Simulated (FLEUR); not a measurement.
# Collinear magnetic orders of FeAgO2 with FLEUR, part 2 of 2

Wanted: the moments of FeAgO2 and the energy of each order that was tried.

FLEUR MaX-R8.1; PBEsol with U = 4.5 eV on Fe d; all-electron FLAPW, Dirac cores, scalar-relativistic bands.

So far. Step 2 (Order 1, typed as ferro +): After 26 cycles the largest moment stands at 4.27 μB.

## (3) Run 2 (antiferro q=(1/2,1/2,1/2) +-)

An opposed order shows whether neighbours prefer unlike signs.

This order needs a doubled cell of 8 atoms. The mesh is halved along the doubled vector, so that both cells sample the same points. The k list default-1 (kpts.xml, not shown) is a Γ-centred 4×8×8 mesh.

Input file inp.xml:

```
<?xml version="1.0" encoding="UTF-8" standalone="no"?>
<fleurInput fleurInputVersion="0.39">
   <comment>
      FeAgO2
   </comment>
   <calculationSetup>
      <cutoffs Kmax="4.4" Gmax="13.2" GmaxXC="13.2" numbands="0"/>
      <scfLoop itmax="130" minDistance="0.0001" maxIterBroyd="15" imix="Anderson" alpha="0.05" precondParam="0.0" spinf="2.0" sdNocoIR="T"/>
      <coreElectrons ctail="T" frcor="F" kcrel="0" coretail_lmax="0"/>
      <xcFunctional name="PBEs" relativisticCorrections="F"/>
      <magnetism jspins="2"/>
      <soc l_soc="F" theta="0.0" phi="0.0" spav="F"/>
      <expertModes spex="0" secvar="F"/>
      <geometryOptimization l_f="F" forcealpha="1.0" forcemix="BFGS" epsdisp="0.00001" epsforce="0.00001"/>
      <ldaU l_linMix="F" mixParam="0.05" spinf="1.0"/>
   </calculationSetup>
   <cell>
      <bzIntegration valenceElectrons="90.0" mode="hist" fermiSmearingEnergy="0.00293995">
         <kPointListSelection listName="default-1"/>
         <xi:include xmlns:xi="http://www.w3.org/2001/XInclude" href="kpts.xml"> </xi:include>
      </bzIntegration>
      <xi:include xmlns:xi="http://www.w3.org/2001/XInclude" href="sym.xml"> </xi:include>
      <bulkLattice scale="1.0">
         <bravaisMatrix>
            <row-1>    5.7430666652529618     3.3157610850095756    23.4200057710208789</row-1>
            <row-2>    0.0000000000188973     3.3157610850095756    23.4200057710208789</row-2>
            <row-3>    2.8715333326359298    -1.6578805427032091    23.4200057709830851</row-3>
         </bravaisMatrix>
      </bulkLattice>
   </cell>
   <atomSpecies>
      <species name="Iron (Fe) 4.001" element="Fe" atomicNumber="26">
         <mtSphere radius="2.4" gridPoints="793" logIncrement="0.015"/>
         <atomicCutoffs lmax="10" lnonsphr="8"/>
         <electronConfig flipSpins="F">
            <coreConfig>(1s1/2) (2s1/2) (2p1/2) (2p3/2)</coreConfig>
            <valenceConfig>(3s1/2) (3p1/2) (3p3/2) (4s1/2) (3d3/2) (3d5/2)</valenceConfig>
            <stateOccupation state="(3d3/2)" spinUp="2.0" spinDown="0.4"/>
            <stateOccupation state="(3d5/2)" spinUp="3.0" spinDown="0.6"/>
         </electronConfig>
         <energyParameters s="4" p="4" d="3" f="4"/>
         <ldaU l="2" U="4.5" J="0.0" l_amf="F"/>
         <lo type="SCLO" l="0" n="3" eDeriv="0"/>
         <lo type="SCLO" l="1" n="3" eDeriv="0"/>
      </species>
      <species name="Iron (Fe) -4.001" element="Fe" atomicNumber="26">
         <mtSphere radius="2.4" gridPoints="793" logIncrement="0.015"/>
         <atomicCutoffs lmax="10" lnonsphr="8"/>
         <electronConfig flipSpins="F">
            <coreConfig>(1s1/2) (2s1/2) (2p1/2) (2p3/2)</coreConfig>
            <valenceConfig>(3s1/2) (3p1/2) (3p3/2) (4s1/2) (3d3/2) (3d5/2)</valenceConfig>
            <stateOccupation state="(3d3/2)" spinUp="0.4" spinDown="2.0"/>
            <stateOccupation state="(3d5/2)" spinUp="0.6" spinDown="3.0"/>
         </electronConfig>
         <energyParameters s="4" p="4" d="3" f="4"/>
         <ldaU l="2" U="4.5" J="0.0" l_amf="F"/>
         <lo type="SCLO" l="0" n="3" eDeriv="0"/>
         <lo type="SCLO" l="1" n="3" eDeriv="0"/>
      </species>
      <species name="Silver (Ag)" element="Ag" atomicNumber="47">
         <mtSphere radius="2.45" gridPoints="811" logIncrement="0.016"/>
         <atomicCutoffs lmax="10" lnonsphr="8"/>
         <electronConfig flipSpins="F">
            <coreConfig>(1s1/2) (2s1/2) (2p1/2) (2p3/2) (3s1/2) (3p1/2) (3p3/2) (4s1/2) (3d3/2) (3d5/2)</coreConfig>
            <valenceConfig>(4p1/2) (4p3/2) (5s1/2) (4d3/2) (4d5/2)</valenceConfig>
            <stateOccupation state="(5s1/2)" spinUp="0.500000" spinDown="0.500000"/>
         </electronConfig>
         <energyParameters s="5" p="5" d="4" f="4"/>
         <lo type="SCLO" l="1" n="4" eDeriv="0"/>
      </species>
      <species name="Oxygen (O)" element="O" atomicNumber="8">
         <mtSphere radius="1.35" gridPoints="447" logIncrement="0.023"/>
         <atomicCutoffs lmax="6" lnonsphr="4"/>
         <electronConfig flipSpins="F">
            <coreConfig>(1s1/2)</coreConfig>
            <valenceConfig>(2s1/2) (2p1/2) (2p3/2)</valenceConfig>
            <stateOccupation state="(2p1/2)" spinUp="0.666667" spinDown="0.666667"/>
            <stateOccupation state="(2p3/2)" spinUp="1.333333" spinDown="1.333333"/>
         </electronConfig>
         <energyParameters s="2" p="2" d="3" f="4"/>
      </species>
   </atomSpecies>
   <atomGroups>
      <atomGroup species="Iron (Fe) 4.001">
         <relPos label="                   1">1.000/2.000 1.000/2.000 1.000/2.000</relPos>
         <force calculate="T" relaxXYZ="TTT"/>
      </atomGroup>
      <atomGroup species="Iron (Fe) -4.001">
         <relPos label="                   2">.0000000000 1.000/2.000 1.000/2.000</relPos>
         <force calculate="T" relaxXYZ="TTT"/>
      </atomGroup>
      <atomGroup species="Silver (Ag)">
         <relPos label="                   3">-1.000/4.000 .0000000000 .0000000000</relPos>
         <relPos label="                   4">1.000/4.000 .0000000000 .0000000000</relPos>
         <force calculate="T" relaxXYZ="TTT"/>
      </atomGroup>
      <atomGroup species="Oxygen (O)">
         <relPos label="                   5">-.3056000000 .1112000000 .1112000000</relPos>
         <relPos label="                   7">.3056000000 -.1112000000 -.1112000000</relPos>
         <force calculate="T" relaxXYZ="TTT"/>
      </atomGroup>
      <atomGroup species="Oxygen (O)">
         <relPos label="                   6">.1944000000 .1112000000 .1112000000</relPos>
         <relPos label="                   8">-.1944000000 -.1112000000 -.1112000000</relPos>
         <force calculate="T" relaxXYZ="TTT"/>
      </atomGroup>
   </atomGroups>
   <output dos="F" band="F" slice="F">
      <bandDOS minEnergy="-.5*Htr" maxEnergy="0.5*Htr" sigma="0.015" storeEVData="T"/>
      <plotting iplot="0" polar="F">
         <plot TwoD="T" vec1="  1.0  0.0  0.0" vec2="  0.0  1.0  0.0" vec3="  0.0  0.0  1.0" zero="  0.0  0.0  0.0" file="plot"/>
      </plotting>
      <moessbauerParams electricFieldGradient="F" isomerShift="F" coreHyperfine="F" valenceHyperfine="F"/>
   </output>
</fleurInput>
```

Input file crystal.txt:

```
FeAgO2
&input film=F cartesian=F /
3.03909999999  1.75462520301  12.39333333341
0.00000000001  1.75462520301  12.39333333341
1.51955000000  -0.87731260161  12.39333333339
1.8897261246
1.0 1.0 1.0

8
26 0.75000000000  0.50000000000  0.50000000000 : 4.001
26 0.25000000000  0.50000000000  0.50000000000 : -4.001
47 0.00000000000  0.00000000000  0.00000000000
47 0.50000000000  0.00000000000  0.00000000000
8 0.94440000000  0.11120000000  0.11120000000
8 0.44440000000  0.11120000000  0.11120000000
8 0.55560000000  0.88880000000  0.88880000000
8 0.05560000000  0.88880000000  0.88880000000

&kpt div1=4 div2=8 div3=8 gamma=T /
```

Run with:

```sh
> OMP_NUM_THREADS=1 inpgen -f crystal.txt > inpgen.log  # inp.xml is then edited as shown
> OMP_NUM_THREADS=1 mpirun -n 4 fleur_MPI > fleur.log
```

Output:

```text
[banner, memory and clock lines left out]
Welcome to FLEUR        (www.flapw.de)
      MaX-Release 8.1          (www.max-centre.eu)

 ========== k-point set info ==========
 Selected k-point list: default-1
 k-point list type: mesh
 0 x 0 x 0
 Number of k points: 80

 [... set-up left out ...]
 no density matrix found ... skipping LDA+U
 Reset of history
 Iteration:     1   Distance:      30.10427790 me/bohr^3
 Iteration:     2   Distance:      23.53961523 me/bohr^3
 Iteration:     3   Distance:      19.63439070 me/bohr^3
 Iteration:     4   Distance:      15.60576408 me/bohr^3
 Iteration:     5   Distance:      11.47459201 me/bohr^3
 Iteration:     6   Distance:       8.69807701 me/bohr^3
 Iteration:     7   Distance:       5.31958687 me/bohr^3
 Iteration:     8   Distance:       2.44851235 me/bohr^3
[... lines left out ...]
 Iteration:    19   Distance:       0.00845417 me/bohr^3
 Iteration:    20   Distance:       0.00654456 me/bohr^3
 Iteration:    21   Distance:       0.00426293 me/bohr^3
 Iteration:    22   Distance:       0.00189222 me/bohr^3
 Iteration:    23   Distance:       0.00095769 me/bohr^3
 Iteration:    24   Distance:       0.00033426 me/bohr^3

--- out.xml (last complete iteration) ---
<iteration numberForCurrentRun="   24" overallNumber="   24">
         [... left out ...]
         <bandgap value="1.3506042308" units="eV"/>
         <sumValenceSingleParticleEnergies value="-52.0818071454" units="Htr"/>
         <FermiEnergy value="0.2468966172" units="Htr"/>
         [... left out ...]
         <magneticMomentsInMTSpheres units="muBohr">
            <globalMagMoment atomType="1" vec="0.00000   0.00000   4.26576"/>
            <globalMagMoment atomType="2" vec="0.00000   0.00000  -4.26576"/>
            <globalMagMoment atomType="3" vec="0.00000   0.00000   0.00000"/>
            <globalMagMoment atomType="4" vec="0.00000   0.00000  -0.23340"/>
            <globalMagMoment atomType="5" vec="0.00000   0.00000   0.23340"/>
         </magneticMomentsInMTSpheres>
         [... left out ...]
         <totalEnergy value="   -13472.6927401093" units="Htr">
            <sumOfEigenvalues value="    -7987.0627404040">
               <coreElectrons value="-7934.9809332586"/>
               <valenceElectrons value="-52.0818071454"/>
            </sumOfEigenvalues>
         [... left out ...]
            <freeEnergy value="-13472.6927401093"/>
            <extrapolationTo0K value="-13472.6927401093"/>
         </totalEnergy>
         [... left out ...]
         <ldaUDensityMatrixConvergence>
            <distance spin="1" distance="0.000023"/>
            <distance spin="2" distance="0.000024"/>
         </ldaUDensityMatrixConvergence>
         <densityConvergence units="me/bohr^3">
            <chargeDensity spin="1" distance="0.0002009151"/>
            <chargeDensity spin="2" distance="0.0002179780"/>
            <overallChargeDensity distance="0.0002530518"/>
            <spinDensity distance="0.0003342563"/>
         </densityConvergence>
      </iteration>
```

It took 17 min on 4 MPI ranks of Arm Neoverse V2, shared host; peak memory 1.2 GiB.

The run was cut off at its time limit.

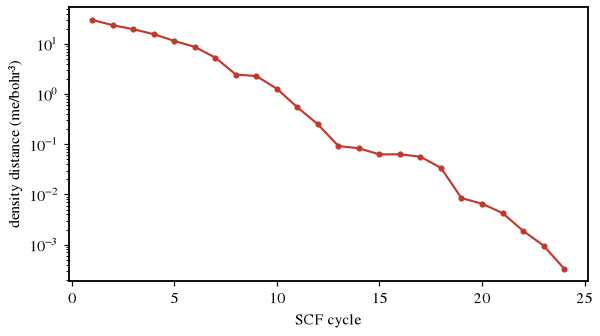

Distance of input and output densities by cycle.

After 24 cycles the density distance stands at 3.3e-4 me/bohr³, still falling.

## (4) Order 3, typed as antiferro q=(0,0,1/2) +-

Reversing part of the moments tests the sign of the couplings between them.

The cell is doubled to 8 atoms to hold this order. The mesh is halved along the doubled vector, so that both cells sample the same points. The k list default-1 (kpts.xml, not shown) is a Γ-centred 8×8×4 mesh.

Changes to inp.xml since step 3:

```diff
@@ -24,5 +24,5 @@
          <bravaisMatrix>
-            <row-1>    5.7430666652529618     3.3157610850095756    23.4200057710208789</row-1>
-            <row-2>    0.0000000000188973     3.3157610850095756    23.4200057710208789</row-2>
-            <row-3>    2.8715333326359298    -1.6578805427032091    23.4200057709830851</row-3>
+            <row-1>    2.8715333326359298     1.6578805424953391    11.7100028855009892</row-1>
+            <row-2>   -2.8715333326359298     1.6578805424953391    11.7100028855009892</row-2>
+            <row-3>    0.0000000000000000    -6.6315221703593012    23.4200057710019784</row-3>
          </bravaisMatrix>
@@ -84,3 +84,3 @@
       <atomGroup species="Iron (Fe) 4.001">
-         <relPos label="                   1">1.000/2.000 1.000/2.000 1.000/2.000</relPos>
+         <relPos label="                   1">1.000/2.000 1.000/2.000 .0000000000</relPos>
          <force calculate="T" relaxXYZ="TTT"/>
@@ -88,3 +88,3 @@
       <atomGroup species="Iron (Fe) -4.001">
-         <relPos label="                   2">.0000000000 1.000/2.000 1.000/2.000</relPos>
+         <relPos label="                   2">1.000/2.000 1.000/2.000 1.000/2.000</relPos>
          <force calculate="T" relaxXYZ="TTT"/>
@@ -92,4 +92,4 @@
       <atomGroup species="Silver (Ag)">
-         <relPos label="                   3">-1.000/4.000 .0000000000 .0000000000</relPos>
-         <relPos label="                   4">1.000/4.000 .0000000000 .0000000000</relPos>
+         <relPos label="                   3">.0000000000 .0000000000 -1.000/4.000</relPos>
+         <relPos label="                   4">.0000000000 .0000000000 1.000/4.000</relPos>
          <force calculate="T" relaxXYZ="TTT"/>
@@ -97,4 +97,4 @@
       <atomGroup species="Oxygen (O)">
-         <relPos label="                   5">-.3056000000 .1112000000 .1112000000</relPos>
-         <relPos label="                   7">.3056000000 -.1112000000 -.1112000000</relPos>
+         <relPos label="                   5">.1112000000 .1112000000 -.1944000000</relPos>
+         <relPos label="                   7">-.1112000000 -.1112000000 .1944000000</relPos>
          <force calculate="T" relaxXYZ="TTT"/>
@@ -102,4 +102,4 @@
       <atomGroup species="Oxygen (O)">
-         <relPos label="                   6">.1944000000 .1112000000 .1112000000</relPos>
-         <relPos label="                   8">-.1944000000 -.1112000000 -.1112000000</relPos>
+         <relPos label="                   6">.1112000000 .1112000000 .3056000000</relPos>
+         <relPos label="                   8">-.1112000000 -.1112000000 -.3056000000</relPos>
          <force calculate="T" relaxXYZ="TTT"/>
```

Input file crystal.txt:

```
FeAgO2
&input film=F cartesian=F /
1.51955000000  0.87731260150  6.19666666670
-1.51955000000  0.87731260150  6.19666666670
0.00000000000  -3.50925040620  12.39333333340
1.8897261246
1.0 1.0 1.0

8
26 0.50000000000  0.50000000000  0.25000000000 : 4.001
26 0.50000000000  0.50000000000  0.75000000000 : -4.001
47 0.00000000000  0.00000000000  0.00000000000
47 0.00000000000  0.00000000000  0.50000000000
8 0.11120000000  0.11120000000  0.05560000000
8 0.11120000000  0.11120000000  0.55560000000
8 0.88880000000  0.88880000000  0.44440000000
8 0.88880000000  0.88880000000  0.94440000000

&kpt div1=8 div2=8 div3=4 gamma=T /
```

Output:

```text
[banner, memory and clock lines left out]
Welcome to FLEUR        (www.flapw.de)
      MaX-Release 8.1          (www.max-centre.eu)

 ========== k-point set info ==========
 Selected k-point list: default-1
 k-point list type: mesh
 0 x 0 x 0
 Number of k points: 80

 [... set-up left out ...]
 no density matrix found ... skipping LDA+U
 Reset of history
 Iteration:     1   Distance:      29.09771585 me/bohr^3
 Iteration:     2   Distance:      23.48211665 me/bohr^3
 Iteration:     3   Distance:      19.54075711 me/bohr^3
 Iteration:     4   Distance:      14.92574363 me/bohr^3
[...]
[... left out ...]
            <freeEnergy value="-13472.6937874657"/>
            <extrapolationTo0K value="-13472.6937872815"/>
         </totalEnergy>
         [... left out ...]
         <ldaUDensityMatrixConvergence>
            <distance spin="1" distance="0.000005"/>
            <distance spin="2" distance="0.000005"/>
         </ldaUDensityMatrixConvergence>
         <densityConvergence units="me/bohr^3">
            <chargeDensity spin="1" distance="0.0000527966"/>
            <chargeDensity spin="2" distance="0.0000511862"/>
            <overallChargeDensity distance="0.0000901008"/>
            <spinDensity distance="0.0000519314"/>
         </densityConvergence>
      </iteration>
```

Elapsed: 11 min, on 4 MPI ranks; peak memory 0.83 GiB.

Spin moment in the muffin-tin sphere by atom:

```
atom  spin moment in the muffin-tin sphere (μB)
 Fe1                                       4.23
 Fe2                                      -4.23
 Ag3                                       0.00
 Ag4                                       0.00
  O5                                       0.07
  O6                                      -0.07
  O7                                       0.07
  O8                                      -0.07
```

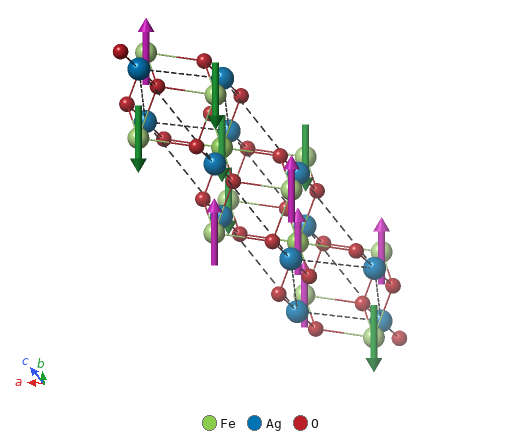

Spin moment in the muffin-tin sphere as arrows, the longest 4.23 μB. Up and down stand for the sign. Arrows give size and sign along the axis of quantisation, drawn up and down the page. The two directions have two colours. Some periodic images of atoms are drawn too.

Numbers from this step:

| Item | Value |
| --- | --- |
| free energy | -366610.6744 eV |
| program's band gap on this mesh (in a metal only a level spacing) | 1.180 eV |
| magnetization | 0 μB |
| final state | antiferromagnetic |

It lies 20.9 meV a seeded atom under the first start, and its largest moment is 4.23 μB against 4.27 μB.

## (5) The states side by side

Free energies are divided by the number of seeded atoms, so that cells of unlike size compare. Wavevectors q in the names are fractions of the primitive cell's reciprocal vectors.

Orders:

```csv
start,final state,typed order kept,energy over the lowest (meV a seeded atom),largest sphere moment (μB),net moment (μB a primitive cell),mesh matched,CPU time (s)
ferro +,ferromagnetic,yes,20.86,4.27,5,yes,451.4
"antiferro q=(0,0,1/2) +-",antiferromagnetic,yes,0,4.229,0,yes,2658
```

## (6) What came out

```json
{
  "lowest state found": "antiferromagnetic (typed antiferro q=(0,0,1/2) +-)",
  "largest site spin moment": "4.23 μB",
  "next finished state": "ferromagnetic, 20.9 meV a seeded atom higher"
}
```

In words: The lowest state found is antiferromagnetic, reached from the start antiferro q=(0,0,1/2) +-, with moments up to 4.23 μB. The next finished state costs 21 meV a seeded atom. 1 start gave no converged result and is missing from the ranking; where cut off, the energy had nearly settled 14 meV a seeded atom over the lowest. Only 3 starts were tried; other patterns of signs, canted and longer-period orders were not.

[Logs and program files are shortened in this print: banners, set-up blocks, solver, clock and traceback lines can be left out without a mark of their own.]

[Logs are printed without paths, hosts, clocks, repeated set-up lines and the standing remarks that a program may print on its own settings, such as how far it seeks lower states.]

[Hosts, paths, dates, database ids (printed as entryN), source tags and the programs' standing remarks are cut or masked in the printed files.]

[Where a cell is said to come from a database of computed structures, the database is the Materials Project.]
